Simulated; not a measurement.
# LaNi2P2: elastic constants, part 2 of 4

This session takes LaNi2P2 and sets out to relax the cell, tighten the relaxation for response calculations and compute the elastic constants.

DFT r2SCAN, scalar-relativistic, plane waves, PAW. The steps go on from the part before.

## (4) The relaxation

The input, input.yaml:

```yaml
crystal:
  lattice:
    - [-1.9957285465, 1.9957285465, 4.8438340964]
    - [1.9957285465, -1.9957285465, 4.8438340964]
    - [1.9957285465, 1.9957285465, -4.8438340964]
  atoms:
    - { symbol: La, position: [0.0, 0.0, 0.0] }
    - { symbol: Ni, position: [0.75, 0.25, 0.5] }
    - { symbol: Ni, position: [0.25, 0.75, 0.5] }
    - { symbol: P, position: [0.3651602137, 0.3651602137, 0.0] }
    - { symbol: P, position: [0.6348397863, 0.6348397863, 0.0] }
basis:
  ecutwfc: 500
kpoints:
  mp_grid: { grid: [12, 12, 12] }
hamiltonian:
  xc: r2scan
scf:
  occupations: { method: gaussian, width: 0.1 }
output:
  forces: true
  stress: true
  eigenvalues: true
  write_density: true
  write_potential: true
  elf: true
  volumetric_format: npy
relax:
  adjacent_minimum: "off"
  f_tol: 0.005
  max_steps: 80
  cell: { stress_tol: 0.05 }
```

Launch:

```console
$ dft run input.yaml --threads 2 --pin off --max-ram 5120MiB --backend cpu --events-out ev --progress --plain --runs-dir out
```

The program printed:

```text
Warning: RAYON_NUM_THREADS=2 ignored (pool sized by the plan → 2); use --threads N
Engine: dft, aarch64-unknown-linux-gnu
Pseudopotentials: kind: paw
Pseudopotential: La, paw, valence charge 11, recommended cutoff 500 eV (meta_gga), La.paw
Pseudopotential: Ni, paw, valence charge 18, recommended cutoff 500 eV (meta_gga), Ni.paw
Pseudopotential: P, paw, valence charge 5, recommended cutoff 500 eV (meta_gga), P.paw
Functional definition: r2SCAN
  parameter k0 = 0.174
  parameter k1 = 0.065
  parameter a1 = 4.9479
  exchange = r2scan_x(k0 = k0, k1 = k1, a1 = a1)
  correlation = r2scan_c
Crystal: 5 atoms, lattice volume = 77.171 Å³
Basis set: ecut = 500 eV, 1945 PW (Γ), exchange–correlation on 180×180×180 points (64 copies of the dense FFT grid, shifted against one another)
Bands: 35, of which v1, the nominal top of the filled ones, is band 29 counted from 1 (28 counted from 0)
Symmetry: 16 space group operations
Space group: I4/mmm (ITA 139), of the structure as read, at distance tolerance 4.3e-5 Å
k-points: 163 of 1728
Non-local potential: La, projectors of the file, l = 0: 3, l = 1: 2, l = 2: 2, l = 3: 3
Non-local potential: Ni, projectors of the file, l = 0: 3, l = 1: 2, l = 2: 3, l = 3: 1
Non-local potential: P, projectors of the file, l = 0: 2, l = 1: 2, l = 2: 2
PAW form: soft (Blöchl's): semilocal exchange-correlation on the pseudo side does not see the compensation charge
PAW frozen core: La, regenerated for the run's functional (the file was generated under x = pbe(κ = 0.804, μ = 0.2195149727645171), c = pbe(β = 0.06672455060314922))
PAW frozen core: Ni, regenerated for the run's functional (the file was generated under x = pbe(κ = 0.804, μ = 0.2195149727645171), c = pbe(β = 0.06672455060314922))
PAW frozen core: P, regenerated for the run's functional (the file was generated under x = pbe(κ = 0.804, μ = 0.2195149727645171), c = pbe(β = 0.06672455060314922))
PAW one-centre angular grid: La, 974 points (default); XC on 160 Gauss nodes
PAW one-centre angular grid: Ni, 590 points (default); XC on 160 Gauss nodes
PAW one-centre angular grid: P, 302 points (default); XC on 160 Gauss nodes
Initial density: superposition of atomic densities (neutral atoms: chi_scale 0, normalization atom), corrected by the library's trained network
Initial wavefunctions: pseudopotential atomic-orbital guess
Functional: x = r2scan, c = r2scan; τ floored in thin density (d = 2e-4 eV/Å³)
SCF iter   1: F=—  HF=-19478.750728 eV  |F-HF|=—  |Δ(HF+E_count)|=         —  Δρ=3.90e-2  dr2=1.16e0  dr2_τ=1.26e-1  ethr=1.77e-3  ⟨swp⟩=6.4  Hψ=24332  notcnv=0
preconditioner: auto → Kerker (q_TF=auto, 2.594 Å⁻¹)  [metal: Δε(μ)=0.039 eV  Ē_g=8.626 eV  σ=0.100 eV  W_gap=0.22  n_scr=30 (ndim 8)  ℏωp=26.4 eV  f_vac=0.000  D(μ)=1.50/eV (n_scr^D=10)]
SCF iter   2: F=—  HF=-19479.001301 eV  |F-HF|=—  |Δ(HF+E_count)|=   2.51e-1  Δρ=4.50e-2  dr2=9.42e-1  dr2_τ=8.83e-3  ethr=1.77e-3  ⟨swp⟩=3.1  Hψ=10846  notcnv=0  defer=290
SCF iter   3: F=—  HF=-19478.877004 eV  |F-HF|=—  |Δ(HF+E_count)|=   1.24e-1  Δρ=5.39e-3  dr2=4.99e-2  dr2_τ=2.68e-4  ethr=1.65e-3  ⟨swp⟩=2.5  Hψ=8292  notcnv=0  defer=289
SCF iter   4: F=—  HF=-19478.866097 eV  |F-HF|=—  |Δ(HF+E_count)|=   1.09e-2  Δρ=6.22e-3  dr2=1.71e-2  dr2_τ=2.28e-4  ethr=8.75e-5  ⟨swp⟩=2.5  Hψ=11025  notcnv=0  defer=287
SCF iter   5: F=—  HF=-19478.866458 eV  |F-HF|=—  |Δ(HF+E_count)|=   3.61e-4  Δρ=2.00e-3  dr2=2.28e-3  dr2_τ=4.54e-5  ethr=3.01e-5  ⟨swp⟩=2.3  Hψ=7430  notcnv=0  defer=287
SCF iter   6: F=—  HF=-19478.866457 eV  |F-HF|=—  |Δ(HF+E_count)|=   7.42e-7  Δρ=1.17e-3  dr2=1.11e-3  dr2_τ=3.35e-6  ethr=4.01e-6  ⟨swp⟩=2.0  Hψ=7707  notcnv=0  defer=287
SCF iter   7: F=—  HF=-19478.866425 eV  |F-HF|=—  |Δ(HF+E_count)|=   3.22e-5  Δρ=8.73e-4  dr2=5.42e-4  dr2_τ=2.12e-6  ethr=1.95e-6  ⟨swp⟩=1.0  Hψ=5418  notcnv=0  defer=287
SCF iter   8: F=—  HF=-19478.866381 eV  |F-HF|=—  |Δ(HF+E_count)|=   4.40e-5  Δρ=1.46e-4  dr2=1.81e-5  dr2_τ=1.16e-7  ethr=9.51e-7  ⟨swp⟩=2.0  Hψ=6330  notcnv=0  defer=287
SCF iter   9: F=—  HF=-19478.866420 eV  |F-HF|=—  |Δ(HF+E_count)|=   3.92e-5  Δρ=6.26e-5  dr2=2.86e-6  dr2_τ=1.81e-8  ethr=3.18e-8  ⟨swp⟩=2.2  Hψ=7796  notcnv=0  defer=287
SCF iter  10: F=-19478.866420 eV  HF=-19478.866420 eV  |F-HF|=6.22e-10  |Δ(HF+E_count)|=   1.89e-7  Δρ=3.46e-6  dr2=9.37e-9  dr2_τ=2.09e-10  ethr=1.75e-10  ⟨swp⟩=15.6  Hψ=51368  notcnv=0
SCF 1 converged in 10 iterations: F = -19478.866420 eV  dr2 = 9.37e-9
relax step   1: F+E_penalty+E_count = -19478.86642001 eV  Δ(F+E_penalty+E_count) = +0.000e0 eV  max|allowed force component| = 1.150e-2 eV/Å  Δτ_max = 0.0000 Å  P = +0.187 GPa  Ω = 77.171 Å³  (10 SCF iters, dr2 threshold 1.00e-7 eV, accepted)
Crystal: 5 atoms, lattice volume = 77.272 Å³
Basis set: ecut = 500 eV, 1953 PW (Γ), exchange–correlation on 180×180×180 points (64 copies of the dense FFT grid, shifted against one another)
Initial density: handed on by an earlier stage of this run
Initial wavefunctions: those handed on with the density
iter 1 solved again at ethr=7.61e-8 eV; its pass at ethr=3.10e-3 eV (dr2=4.34e-5 eV) is discarded
SCF iter   1: F=—  HF=-19478.866360 eV  |F-HF|=—  |Δ(HF+E_count)|=         —  Δρ=1.58e-4  dr2=3.88e-5  dr2_τ=6.17e-5  ethr=7.61e-8  ⟨swp⟩=2.6  Hψ=31481  notcnv=0
preconditioner: auto → Kerker (q_TF=auto, 2.593 Å⁻¹)  [metal: Δε(μ)=0.010 eV  Ē_g=8.257 eV  σ=0.100 eV  W_gap=0.06  n_scr=32 (ndim 8)  ℏωp=26.4 eV  f_vac=0.000  D(μ)=1.67/eV (n_scr^D=10)]
SCF iter   2: F=—  HF=-19478.866468 eV  |F-HF|=—  |Δ(HF+E_count)|=   1.08e-4  Δρ=9.48e-5  dr2=1.18e-5  dr2_τ=2.31e-7  ethr=6.80e-8  ⟨swp⟩=2.0  Hψ=9177  notcnv=0
SCF iter   3: F=—  HF=-19478.866470 eV  |F-HF|=—  |Δ(HF+E_count)|=   1.88e-6  Δρ=2.21e-4  dr2=2.40e-5  dr2_τ=1.14e-7  ethr=2.06e-8  ⟨swp⟩=2.0  Hψ=8061  notcnv=0  recentre
SCF iter   4: F=—  HF=-19478.866467 eV  |F-HF|=—  |Δ(HF+E_count)|=   2.87e-6  Δρ=2.72e-5  dr2=1.29e-6  dr2_τ=1.45e-8  ethr=2.06e-8  ⟨swp⟩=2.0  Hψ=7639  notcnv=0
SCF iter   5: F=-19478.866467 eV  HF=-19478.866467 eV  |F-HF|=1.00e-8  |Δ(HF+E_count)|=   1.77e-7  Δρ=1.35e-5  dr2=1.21e-7  dr2_τ=1.89e-9  ethr=3.32e-10  ⟨swp⟩=8.6  Hψ=46665  notcnv=0
SCF 2 converged in 5 iterations: F = -19478.866467 eV  dr2 = 1.21e-7
relax step   2: F+E_penalty+E_count = -19478.86646658 eV  Δ(F+E_penalty+E_count) = -4.657e-5 eV  max|allowed force component| = 2.696e-3 eV/Å  Δτ_max = 0.0001 Å  P = +0.024 GPa  Ω = 77.272 Å³  energy of the carried Pulay correction = -6.134e-5 eV  (5 SCF iters, dr2 threshold 1.89e-7 eV, accepted)
Crystal: 5 atoms, lattice volume = 77.310 Å³
iter 1 solved again at ethr=3.02e-8 eV; its pass at ethr=3.10e-3 eV (dr2=1.72e-5 eV) is discarded
SCF iter   1: F=—  HF=-19478.866407 eV  |F-HF|=—  |Δ(HF+E_count)|=         —  Δρ=1.19e-4  dr2=1.96e-5  dr2_τ=1.50e-5  ethr=3.02e-8  ⟨swp⟩=2.5  Hψ=31039  notcnv=0
preconditioner: auto → Kerker (q_TF=auto, 2.593 Å⁻¹)  [metal: Δε(μ)=0.018 eV  Ē_g=8.255 eV  σ=0.100 eV  W_gap=0.10  n_scr=32 (ndim 8)  ℏωp=26.4 eV  f_vac=0.000  D(μ)=1.68/eV (n_scr^D=10)]
SCF iter   2: F=—  HF=-19478.866428 eV  |F-HF|=—  |Δ(HF+E_count)|=   2.14e-5  Δρ=1.09e-4  dr2=6.06e-6  dr2_τ=1.12e-7  ethr=3.02e-8  ⟨swp⟩=2.0  Hψ=8716  notcnv=0
SCF iter   3: F=—  HF=-19478.866462 eV  |F-HF|=—  |Δ(HF+E_count)|=   3.35e-5  Δρ=7.45e-5  dr2=5.68e-6  dr2_τ=2.54e-8  ethr=1.06e-8  ⟨swp⟩=2.0  Hψ=7803  notcnv=0
SCF iter   4: F=—  HF=-19478.866461 eV  |F-HF|=—  |Δ(HF+E_count)|=   4.55e-7  Δρ=1.83e-5  dr2=6.45e-7  dr2_τ=5.04e-9  ethr=9.97e-9  ⟨swp⟩=2.0  Hψ=6466  notcnv=0
SCF iter   5: F=—  HF=-19478.866461 eV  |F-HF|=—  |Δ(HF+E_count)|=   5.55e-8  Δρ=1.32e-5  dr2=1.17e-7  dr2_τ=9.92e-10  ethr=1.13e-9  ⟨swp⟩=2.0  Hψ=8197  notcnv=0
SCF iter   6: F=—  HF=-19478.866461 eV  |F-HF|=—  |Δ(HF+E_count)|=   3.40e-9  Δρ=6.22e-6  dr2=2.53e-8  dr2_τ=1.72e-10  ethr=2.05e-10  ⟨swp⟩=2.0  Hψ=8017  notcnv=0
SCF iter   7: F=-19478.866461 eV  HF=-19478.866461 eV  |F-HF|=2.66e-9  |Δ(HF+E_count)|=  6.29e-10  Δρ=2.23e-6  dr2=2.94e-9  dr2_τ=1.35e-11  ethr=2.19e-11  ⟨swp⟩=8.5  Hψ=36661  notcnv=0
SCF 3 converged in 7 iterations: F = -19478.866461 eV  dr2 = 2.94e-9
relax step   3: F+E_penalty+E_count = -19478.86646118 eV  Δ(F+E_penalty+E_count) = +5.402e-6 eV  max|allowed force component| = 7.252e-3 eV/Å  Δτ_max = 0.0004 Å  P = -0.021 GPa  Ω = 77.310 Å³  energy of the carried Pulay correction = -8.412e-5 eV  (7 SCF iters, dr2 threshold 1.25e-8 eV, accepted)
[... 11 lines left out ...]
relax step   4: F+E_penalty+E_count = -19478.86645442 eV  Δ(F+E_penalty+E_count) = +6.755e-6 eV  max|allowed force component| = 6.221e-3 eV/Å  Δτ_max = 0.0010 Å  P = -0.042 GPa  Ω = 77.344 Å³  energy of the carried Pulay correction = -1.044e-4 eV  (7 SCF iters, dr2 threshold 3.29e-9 eV, accepted)
[... 11 lines left out ...]
relax step   5: F+E_penalty+E_count = -19478.86645458 eV  Δ(F+E_penalty+E_count) = -1.553e-7 eV  max|allowed force component| = 3.532e-3 eV/Å  Δτ_max = 0.0016 Å  P = -0.019 GPa  Ω = 77.368 Å³  energy of the carried Pulay correction = -1.190e-4 eV  (7 SCF iters, dr2 threshold 6.38e-9 eV, accepted)
Initial wavefunctions: pseudopotential atomic-orbital guess (no wavefunctions were taken with the density)
iter 1 solved again at ethr=1.80e-6 eV; its pass at ethr=3.10e-3 eV (dr2=1.02e-3 eV) is discarded
SCF iter   1: F=—  HF=-19478.866500 eV  |F-HF|=—  |Δ(HF+E_count)|=         —  Δρ=7.26e-5  dr2=9.61e-8  dr2_τ=3.12e-8  ethr=1.80e-6  ⟨swp⟩=3.0  Hψ=37759  notcnv=0
eigensolver tolerance schedule: the retry pair's looser diagonalisation over-reported the residual by 10661.30 of it (diagonalisation noise at an unbounded share of the residual, at the tolerance the schedule requests for it); recorded, not acted on — ethr = c·dr2/N_el stays at c = 1.0e-1
preconditioner: auto → Kerker (q_TF=auto, 2.593 Å⁻¹)  [metal: Δε(μ)=0.005 eV  Ē_g=8.252 eV  σ=0.100 eV  W_gap=0.03  n_scr=32 (ndim 8)  ℏωp=26.4 eV  f_vac=0.000  D(μ)=1.71/eV (n_scr^D=10)]
SCF iter   2: F=—  HF=-19478.866564 eV  |F-HF|=—  |Δ(HF+E_count)|=   6.38e-5  Δρ=3.79e-5  dr2=7.80e-8  dr2_τ=3.05e-7  ethr=1.69e-10  ⟨swp⟩=3.2  Hψ=15034  notcnv=0
SCF iter   3: F=—  HF=-19478.866574 eV  |F-HF|=—  |Δ(HF+E_count)|=   9.47e-6  Δρ=1.62e-5  dr2=8.74e-8  dr2_τ=2.12e-8  ethr=1.37e-10  ⟨swp⟩=2.0  Hψ=8890  notcnv=0
SCF iter   4: F=—  HF=-19478.866574 eV  |F-HF|=—  |Δ(HF+E_count)|=   6.60e-7  Δρ=3.15e-6  dr2=3.90e-9  dr2_τ=1.09e-9  ethr=1.37e-10  ⟨swp⟩=2.0  Hψ=7658  notcnv=0
SCF iter   5: F=—  HF=-19478.866574 eV  |F-HF|=—  |Δ(HF+E_count)|=   1.37e-8  Δρ=1.56e-6  dr2=8.31e-10  dr2_τ=2.31e-10  ethr=6.85e-12  ⟨swp⟩=2.0  Hψ=7920  notcnv=0
SCF iter   6: F=-19478.866574 eV  HF=-19478.866574 eV  |F-HF|=3.86e-10  |Δ(HF+E_count)|=   7.39e-9  Δρ=3.03e-7  dr2=3.44e-11  dr2_τ=1.19e-11  ethr=1.00e-12  ⟨swp⟩=7.0  Hψ=36369  notcnv=0
SCF 6 converged in 6 iterations: F = -19478.866574 eV  dr2 = 3.44e-11
relax step   6: F+E_penalty+E_count = -19478.86657424 eV  Δ(F+E_penalty+E_count) = -1.197e-4 eV  max|allowed force component| = 3.521e-3 eV/Å  Δτ_max = 0.0000 Å  P = -0.018 GPa  Ω = 77.368 Å³  stress off target by 1.82e-2 GPa  SCF on the basis re-selected at this cell (its energy is not comparable with the rows above)  (6 SCF iters)
basis re-selected at this cell: Δ(F+E_penalty+E_count) = -1.197e-4 eV, ΔP = +0.001 GPa vs the last step (what re-selecting the basis moved, of the pressure what is left beyond the Pulay correction that the steps carried, after the strain that the cell walked since its last selection, with what the two solves' SCF thresholds leave and, on support functions, any second-order correction that the steps lacked; it is no measure of the basis error at this ecutwfc). This SCF's stress stands 1.82e-2 GPa from its target on what of the cell is left free (relax.cell.stress_tol is 5.00e-2 GPa) and its largest allowed force component is 3.52e-3 eV/Å (relax.f_tol is 5.00e-3 eV/Å): within both
SCF converged after 6 iterations
Free energy (F): -19478.866574 eV
Harris-Foulkes:  -19478.866574 eV  (|F-HF|=3.86e-10)
Internal energy: -19478.858007 eV  (E = F + TS)
E sigma→0 (E₀):  -19478.862291 eV
Entropy (-TS):   -0.008567 eV (-1.713 meV/atom)
Fermi energy:    14.834023 eV
--- Per-component energies (eV) ---
  E_band       = -675.271162
  E_kinetic    = 909.151080
  E_local      = -10083.345148  (includes V_loc(G=0)·N_el)
  E_nonlocal   = 1447.445852
  E_hartree    = 4382.806588
  E_xc         = -411.097034
  E_vxc        = -531.233255  (∫ρ·V_xc dr)
  E_paw        = -9885.579724  (= ΣΔE_a)
  E_vpaw       = -1214.578974  (= ΣTr[D̂ρ^β])
  E_aug_tail   = 0.000433  (compensation charges beyond the density's cutoff)
  E_vtau       = 31.675215  (kinetic-family band-sum trace: ∫τ·v_τ [+ j·A + Jᵃ·Aᵃ] dr)
  E_ewald      = -5837.526743
  E_core_change = -0.713309  (= ΣΔE_core)
  E_smearing   = -0.008567  (= −TS)
  E_closure    = -0.000000  (closes the sum)
  Σ components = -19478.866574   (vs F -19478.866574, Δ=0.00e0)
--- Forces (eV/Å), atoms counted from 1 ---
  atom   1  La     0.00000000     0.00000000    -0.00000000
  atom   2  Ni     0.00000000     0.00000000     0.00000000
  atom   3  Ni    -0.00000000     0.00000000    -0.00000000
  atom   4  P      0.00000000    -0.00000000    -0.00352135
  atom   5  P     -0.00000000    -0.00000000     0.00352135
  max |Σ_I F_I| component: 2.08e-17 eV/Å
--- Stress (GPa, compression-positive) ---
       -0.018230      -0.000000      -0.000000
       -0.000000      -0.018230      -0.000000
       -0.000000      -0.000000      -0.017237
  P = ⅓ Tr σ = -0.0179 GPa (-0.179 kbar)
--- Band table (eV; the first three rows and the last of 163) ---
  k-point 0: bands = ["-92.1505", "-92.1465", "-51.1399", "-51.1343", "-51.0825", "-51.0825", "-51.0543", "-51.0543", "-18.5639", "-2.1371", "-1.8132", "-1.8132", "1.1108", "4.4020", "7.6836", "10.5275", "10.5275", "10.7117", "10.7117", "11.4919", "11.6979", "12.6578", "12.9075", "13.1194", "13.1194", "13.1979", "13.8253", "13.8922", "15.2539", "15.2539", "16.6895", "17.7055", "17.8274", "17.9232", "17.9232"]
  k-point 1: bands = ["-92.1504", "-92.1467", "-51.1397", "-51.1345", "-51.0827", "-51.0805", "-51.0564", "-51.0541", "-18.5581", "-2.1219", "-1.9137", "-1.8469", "1.3054", "4.3415", "7.8040", "10.2547", "10.4136", "10.5506", "10.8016", "11.5740", "11.7783", "12.6448", "12.8843", "13.0657", "13.0871", "13.1159", "13.8712", "13.8965", "14.8709", "15.5668", "16.9470", "17.6911", "17.8446", "17.9010", "17.9068"]
  k-point 2: bands = ["-92.1500", "-92.1471", "-51.1392", "-51.1350", "-51.0833", "-51.0748", "-51.0621", "-51.0536", "-18.5424", "-2.1161", "-2.0827", "-1.9376", "1.7529", "4.2082", "8.0315", "9.7462", "9.7617", "10.6233", "10.9894", "11.7194", "11.9544", "12.6204", "12.7852", "12.9442", "12.9535", "13.0113", "13.8627", "13.9858", "14.3995", "16.3006", "17.4272", "17.4802", "17.7527", "17.8100", "17.8339"]
  k-point 162: bands = ["-92.1505", "-92.1466", "-51.1399", "-51.1343", "-51.0825", "-51.0825", "-51.0543", "-51.0543", "-18.5597", "-2.4462", "-1.8163", "-1.8163", "2.3989", "2.9030", "9.1479", "10.3705", "10.3705", "10.6975", "10.6975", "11.2241", "11.5264", "11.8011", "13.2437", "13.5242", "13.5242", "13.8253", "14.3085", "14.9726", "15.4988", "16.6081", "16.6081", "16.9478", "17.2727", "17.2727", "17.4340"]
--- Relaxed structure (5 steps of the walk, 5 accepted, 1 SCFs on fresh bases) ---
  F+E_penalty+E_count = -19478.86657424 eV   max|allowed force component| = 3.521e-3 eV/Å   (the final SCF, on the basis selected at the relaxed cell)
  cell:  # Å, volume = 77.3682 Å³
    - [-1.994690105853906, 1.994690105853906, 4.861293008338305]
    - [1.994690105853906, -1.994690105853906, 4.861293008338305]
    - [1.994690105853906, 1.994690105853906, -4.861293008338305]
  atoms:
    - { symbol: La, position: [3.6372602678489484e-21, 3.637260267849215e-21, -4.741065735640589e-34] }
    - { symbol: Ni, position: [0.75, 0.2500000000000001, 0.5] }
    - { symbol: Ni, position: [0.2500000000000001, 0.75, 0.5] }
    - { symbol: P, position: [0.36484993711742597, 0.36484993711742597, 1.8433652110346106e-34] }
    - { symbol: P, position: [0.6351500628825744, 0.6351500628825744, 3.4337003712459726e-34] }
```

Wall time 3.1 min (2 threads of Arm Neoverse V2, shared host); peak memory 1.1 GiB.

Relaxation path:

| step | E - E(step 1) (eV/cell) | largest force component (eV/Å) | pressure (GPa) | volume (Å³) |
| --- | --- | --- | --- | --- |
| 1 | 0.0000 | 0.0115 | 0.19 | 77.17 |
| 2 | 0.0000 | 0.0027 | 0.02 | 77.27 |
| 3 | 0.0000 | 0.0073 | -0.02 | 77.31 |
| 4 | 0.0000 | 0.0062 | -0.04 | 77.34 |
| 5 | 0.0000 | 0.0035 | -0.02 | 77.37 |
| 6 | -0.0002 | 0.0035 | -0.02 | 77.37 |

Step 1 is the start. Step 6 repeats the geometry before it on a plane-wave basis chosen anew for that cell, so its energy need not be comparable with the rows above.

Lengths and angles in the start's conventional setting:

|  | before | after | change |
| --- | --- | --- | --- |
| a (Å) | 3.991 | 3.989 | -0.1 % |
| b (Å) | 3.991 | 3.989 | -0.1 % |
| c (Å) | 9.688 | 9.723 | +0.4 % |
| volume (Å³/atom) | 15.43 | 15.47 | +0.3 % |
| shortest distance (Å) | 2.286 | 2.286 | 0.0 % |
| space group (0.01 Å) | I4/mmm | I4/mmm | same |

Forces and stress were held to the start's 16 operations: a distortion of lower symmetry was not tested.

Axes a, b and c in the maps are those of this run's conventional cell (a, b, c = 3.989, 3.989, 9.723 Å).

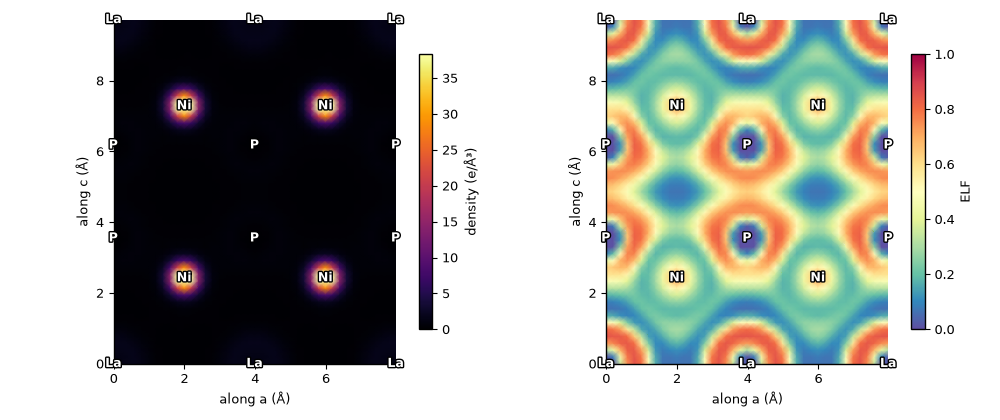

Density (left) and ELF (right) in a lattice plane of the grid's cell (edges 3.99 and 9.72 Å, at 0.000 of the third edge), which holds La and Ni and P. Only atoms in the plane are labelled; the density scale stops at 38.33 e/Å³. Both are smooth fields of the valence electrons: close to the nuclei they are not physical.

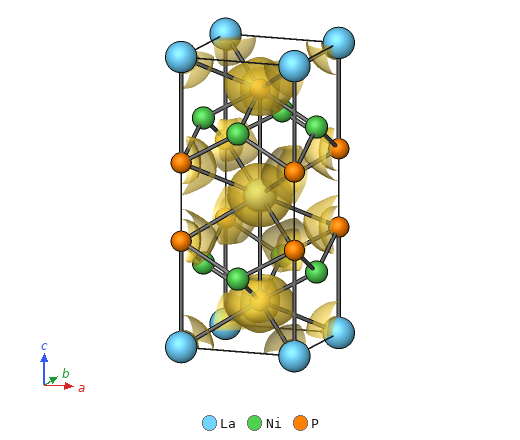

Surface of ELF = 0.70, drawn in one cell.

Maxima of ELF outside the ion cores: 0.82 on the P–Ni line, 0.8 Å from P; 0.76 on the P–P line, 0.9 Å from P.

(Continued in part 3 of 4.)
